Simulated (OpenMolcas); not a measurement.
# Multiconfigurational calculation for Mn²⁺

- system: Mn²⁺, among 6 point charges of −1 e at 1.89 Å, trigonal antiprism (D3d), axial distortion 1.13, whose field is part of the energies.
- method: state-averaged SS-CASPT2, IPEA shift 0.25, imaginary shift 0.1 hartree, closed shells 3s 3p correlated, active space 5 electrons in the shell 3d, basis ANO-RCC-VDZP, DKH2 scalar Hamiltonian, spin-orbit coupling by RASSI with atomic mean-field integrals (OpenMolcas)

## Input
```
&GATEWAY
Coord
1

Mn 0.0 0.0 0.0
Basis=ANO-RCC-VDZP
Group=XYZ
NoMove
AngMom=0.0 0.0 0.0
AMFI
XField
3 Angstrom 0
0.000000 1.666462 0.891631 -1.000000
1.443198 -0.833231 0.891631 -1.000000
1.443198 0.833231 -0.891631 -1.000000
&SEWARD
&RASSCF
FileOrb=start.orb
Symmetry=1
Spin=6
nActEl=5 0 0
Inactive=3 6
Ras2=5 0
CIRoot=1 1 1
SDav=1
CIMx=300
Iter=120 100
PrWF=0.3
OrbListing=Nothing
MaxOrb=0
>>> COPY $Project.JobIph JOB001
&RASSCF
FileOrb=start.orb
Symmetry=1
Spin=4
nActEl=5 0 0
Inactive=3 6
Ras2=5 0
CIRoot=24 24 1
SDav=24
CIMx=300
Iter=120 100
PrWF=0.3
OrbListing=Nothing
MaxOrb=0
>>> COPY $Project.JobIph JOB002
&RASSCF
FileOrb=start.orb
Symmetry=1
Spin=2
nActEl=5 0 0
Inactive=3 6
Ras2=5 0
CIRoot=75 75 1
SDav=75
CIMx=300
Iter=120 100
PrWF=0.3
OrbListing=Nothing
MaxOrb=0
>>> COPY $Project.JobIph JOB003
&RASSI
NrOfJobIphs=3 1 24 75
1
1 2 3 4 5 6 7 8 9 10 11 12 13 14 15 16 17 18 19 20 21 22 23 24
1 2 3 4 5 6 7 8 9 10 11 12 13 14 15 16 17 18 19 20 21 22 23 24 25 26 27
28 29 30 31 32 33 34 35 36 37 38 39 40 41 42 43 44 45 46 47 48 49 50 51
52 53 54 55 56 57 58 59 60 61 62 63 64 65 66 67 68 69 70 71 72 73 74 75
IphNames
JOB001
JOB002
JOB003
EJob
SpinOrbit
DIPRint=1.0
SOCoupling=1000.0
Subsets=2
Property=9
'ANGMOM' 1 'ANGMOM' 2 'ANGMOM' 3 'MLTPL  1' 1 'MLTPL  1' 2 'MLTPL  1' 3
'AMFI' 1 'AMFI' 2 'AMFI' 3
SOProperty=3
'ANGMOM' 1 'ANGMOM' 2 'ANGMOM' 3
>>> COPY JOB001 $Project.JobIph
&CASPT2
Multistate=1 1
Frozen=2 3
IPEA=0.25
Imaginary=0.1
MaxIter=60
WThr=0.0 0.3 0.05
PrWF=0.5
NoMix
>>> COPY JOB002 $Project.JobIph
&CASPT2
Multistate=24 1 2 3 4 5 6 7 8 9 10 11 12 13 14 15 16 17 18 19 20 21 22
23 24
NoMult
Frozen=2 3
IPEA=0.25
Imaginary=0.1
MaxIter=60
WThr=0.0 0.3 0.05
PrWF=0.5
NoMix
>>> COPY JOB003 $Project.JobIph
&CASPT2
Multistate=75 1 2 3 4 5 6 7 8 9 10 11 12 13 14 15 16 17 18 19 20 21 22
23 24 25 26 27 28 29 30 31 32 33 34 35 36 37 38 39 40 41 42 43 44 45 46
47 48 49 50 51 52 53 54 55 56 57 58 59 60 61 62 63 64 65 66 67 68 69 70
71 72 73 74 75
NoMult
Frozen=2 3
IPEA=0.25
Imaginary=0.1
MaxIter=60
WThr=0.0 0.3 0.05
PrWF=0.5
NoMix
```

The file start.orb holds starting orbitals from an earlier step. A driver script formed the levels outside the program, from RASSI's spin-orbit matrix and the CASPT2 energies (for multi-state variants, the effective Hamiltonian), averaged over the components of each term or state. The log and the time are those of the CASPT2 step.

Launched with:
```bash
OMP_NUM_THREADS=1 MOLCAS_MEM=1689 MOLCAS_PROJECT=a pymolcas a.inp > a.log  # once for each step of the input, in one work folder
```

## The program's output (extracts)
```
--- CASPT2 ---
Orbital specifications:
      -----------------------

      Symmetry species                           1   2
                                                ag  au
      Frozen orbitals                            2   3
      Inactive orbitals                          1   3
      Active orbitals                            5   0
      Secondary orbitals                         7  13
      Deleted orbitals                           0   0
      Number of basis functions                 15  19
Type of calculation                        SS-CASPT2
      Fock operator                              state-specific
      IPEA shift                                 0.25
      Real shift                                 0.00
      Imaginary shift                            0.10
      The input orbitals will be transformed to quasi-canonical
Reference energy:       -1159.9688769627
      E2 (Non-variational):      -0.3084219240
      Shift correction:          -0.0001912219
      E2 (Variational):          -0.3086131458
      Total energy:           -1160.2774901085
      Residual norm:              0.0000000630
      Reference weight:           0.94591
      Contributions to the CASPT2 correlation energy
      Active & Virtual Only:         -0.0683108521
      One Inactive Excited:          -0.1516038692
      Two Inactive Excited:          -0.0885072027
::    CASPT2 Root  1     Total energy:  -1160.27749011
--- CASPT2 ---
Orbital specifications:
      -----------------------

      Symmetry species                           1   2
                                                ag  au
      Frozen orbitals                            2   3
      Inactive orbitals                          1   3
      Active orbitals                            5   0
      Secondary orbitals                         7  13
      Deleted orbitals                           0   0
      Number of basis functions                 15  19
Type of calculation                        SS-CASPT2
      Fock operator                              state-specific
      IPEA shift                                 0.25
      Real shift                                 0.00
      Imaginary shift                            0.10
      The input orbitals will be transformed to quasi-canonical
Reference energy:       -1159.8353852867
      E2 (Non-variational):      -0.3243387171
      Shift correction:          -0.0001705074
      E2 (Variational):          -0.3245092246
      Total energy:           -1160.1598945113
      Residual norm:              0.0000001407
      Reference weight:           0.94219
      Contributions to the CASPT2 correlation energy
      Active & Virtual Only:         -0.0770067352
      One Inactive Excited:          -0.1558840173
      Two Inactive Excited:          -0.0914479647
Reference energy:       -1159.8353852810
      E2 (Non-variational):      -0.3242785077
      Shift correction:          -0.0001820257
      E2 (Variational):          -0.3244605334
      Total energy:           -1160.1598458144
      Residual norm:              0.0000001892
      Reference weight:           0.94218
      Contributions to the CASPT2 correlation energy
      Active & Virtual Only:         -0.0770334407
      One Inactive Excited:          -0.1557951207
      Two Inactive Excited:          -0.0914499463
::    CASPT2 Root  1     Total energy:  -1160.15989451
::    CASPT2 Root  2     Total energy:  -1160.15984581
::    CASPT2 Root  3     Total energy:  -1160.15887213
::    CASPT2 Root  4     Total energy:  -1160.15214439
::    CASPT2 Root  5     Total energy:  -1160.15203705
::    CASPT2 Root  6     Total energy:  -1160.15059648
::    CASPT2 Root  7     Total energy:  -1160.14886043
::    CASPT2 Root  8     Total energy:  -1160.14877240
::    CASPT2 Root  9     Total energy:  -1160.14861237
::    CASPT2 Root 10     Total energy:  -1160.13005253
::    CASPT2 Root 11     Total energy:  -1160.12993114
::    CASPT2 Root 12     Total energy:  -1160.12979477
::    CASPT2 Root 13     Total energy:  -1160.12960099
::    CASPT2 Root 14     Total energy:  -1160.11835919
::    CASPT2 Root 15     Total energy:  -1160.12443757
::    CASPT2 Root 16     Total energy:  -1160.11051700
::    CASPT2 Root 17     Total energy:  -1160.11057741
::    CASPT2 Root 18     Total energy:  -1160.06921443
::    CASPT2 Root 19     Total energy:  -1160.06137191
::    CASPT2 Root 20     Total energy:  -1160.06135417
::    CASPT2 Root 21     Total energy:  -1160.05814724
::    CASPT2 Root 22     Total energy:  -1160.05402994
::    CASPT2 Root 23     Total energy:  -1160.04593028
::    CASPT2 Root 24     Total energy:  -1160.04593117
--- CASPT2 ---
Orbital specifications:
      -----------------------

      Symmetry species                           1   2
                                                ag  au
      Frozen orbitals                            2   3
      Inactive orbitals                          1   3
      Active orbitals                            5   0
      Secondary orbitals                         7  13
      Deleted orbitals                           0   0
      Number of basis functions                 15  19
Type of calculation                        SS-CASPT2
      Fock operator                              state-specific
      IPEA shift                                 0.25
      Real shift                                 0.00
      Imaginary shift                            0.10
      The input orbitals will be transformed to quasi-canonical
Reference energy:       -1159.7768221475
      E2 (Non-variational):      -0.3238933163
      Shift correction:          -0.0000990328
      E2 (Variational):          -0.3239923491
      Total energy:           -1160.1008144966
      Residual norm:              0.0000005903
      Reference weight:           0.94270
      Contributions to the CASPT2 correlation energy
      Active & Virtual Only:         -0.0752757434
      One Inactive Excited:          -0.1614140561
      Two Inactive Excited:          -0.0872035167
Reference energy:       -1159.7764576872
      E2 (Non-variational):      -0.3256135181
      Shift correction:          -0.0002534482
      E2 (Variational):          -0.3258669664
      Total energy:           -1160.1023246536
      Residual norm:              0.0000002449
      Reference weight:           0.94141
      Contributions to the CASPT2 correlation energy
      Active & Virtual Only:         -0.0767831044
      One Inactive Excited:          -0.1615582074
      Two Inactive Excited:          -0.0872722063
::    CASPT2 Root  1     Total energy:  -1160.10081450
::    CASPT2 Root  2     Total energy:  -1160.10232465
::    CASPT2 Root  3     Total energy:  -1160.10243664
::    CASPT2 Root  4     Total energy:  -1160.09868044
::    CASPT2 Root  5     Total energy:  -1160.09667587
::    CASPT2 Root  6     Total energy:  -1160.09678094
::    CASPT2 Root  7     Total energy:  -1160.09514565
::    CASPT2 Root  8     Total energy:  -1160.09524037
::    CASPT2 Root  9     Total energy:  -1160.09404171
::    CASPT2 Root 10     Total energy:  -1160.09321332
::    CASPT2 Root 11     Total energy:  -1160.09147220
::    CASPT2 Root 12     Total energy:  -1160.09151610
::    CASPT2 Root 13     Total energy:  -1160.08745138
::    CASPT2 Root 14     Total energy:  -1160.08750497
::    CASPT2 Root 15     Total energy:  -1160.08587191
::    CASPT2 Root 16     Total energy:  -1160.08572203
::    CASPT2 Root 17     Total energy:  -1160.08349081
::    CASPT2 Root 18     Total energy:  -1160.08340636
::    CASPT2 Root 19     Total energy:  -1160.07781595
::    CASPT2 Root 20     Total energy:  -1160.07145334
::    CASPT2 Root 21     Total energy:  -1160.07143002
::    CASPT2 Root 22     Total energy:  -1160.06628501
::    CASPT2 Root 23     Total energy:  -1160.06972885
::    CASPT2 Root 24     Total energy:  -1160.06589369
::    CASPT2 Root 25     Total energy:  -1160.06578731
::    CASPT2 Root 26     Total energy:  -1160.05737650
::    CASPT2 Root 27     Total energy:  -1160.05747502
::    CASPT2 Root 28     Total energy:  -1160.05710549
::    CASPT2 Root 29     Total energy:  -1160.05423072
::    CASPT2 Root 30     Total energy:  -1160.05418050
```

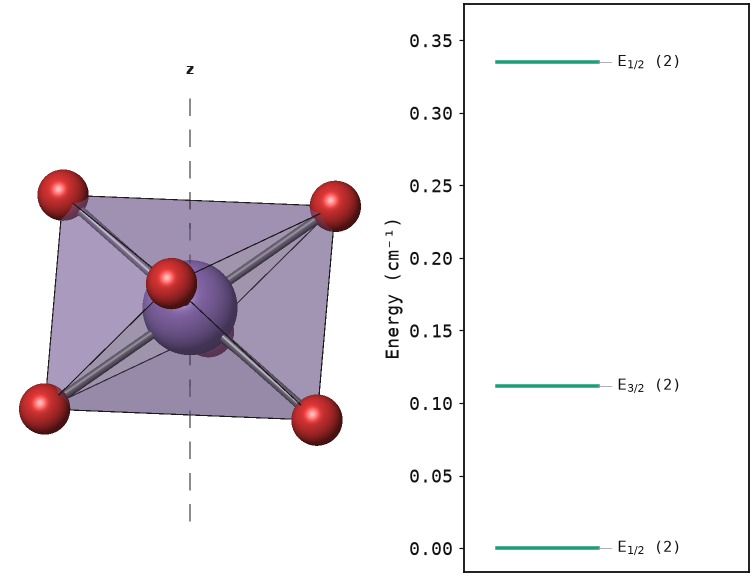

*Mn²⁺ (3d⁵) among 6 point charges of −1 e at 1.89 Å, arranged as: trigonal antiprism (D3d), axial distortion 1.13, with its levels. Labels give the representation in O, Td, D4 or D3 as the site allows (double group for half-integer spin) where it could be assigned and, in brackets, the degeneracy; spin-free states, where drawn, share the zero of the spin-orbit levels.*

The ground level is E₁/₂, a Kramers doublet, 100 % from states of spin multiplicity 6. Its principal g values are 2.00, 6.01 and 6.01, easy-plane. The next level lies at 0.11 cm⁻¹ (E₃/₂).

## Summary

- outcome: converged
- energy of the lowest spin-free term: −1160.27749 hartree
- energy of the lowest spin-orbit level: −1160.27757 hartree
- CASPT2 correlation energy: −0.3086 hartree
- largest spread among components of a term: 48.4 cm⁻¹
- lowest reference weight: 0.931
- hardware: 1 thread of AMD EPYC (Zen 3), 10 GiB of memory available, shared host
- wall time: 8.3 s

## Remarks

Limits: point charges lack covalency, field too small at true ligand charges; small active space favours high spin, ground spin may be wrong.
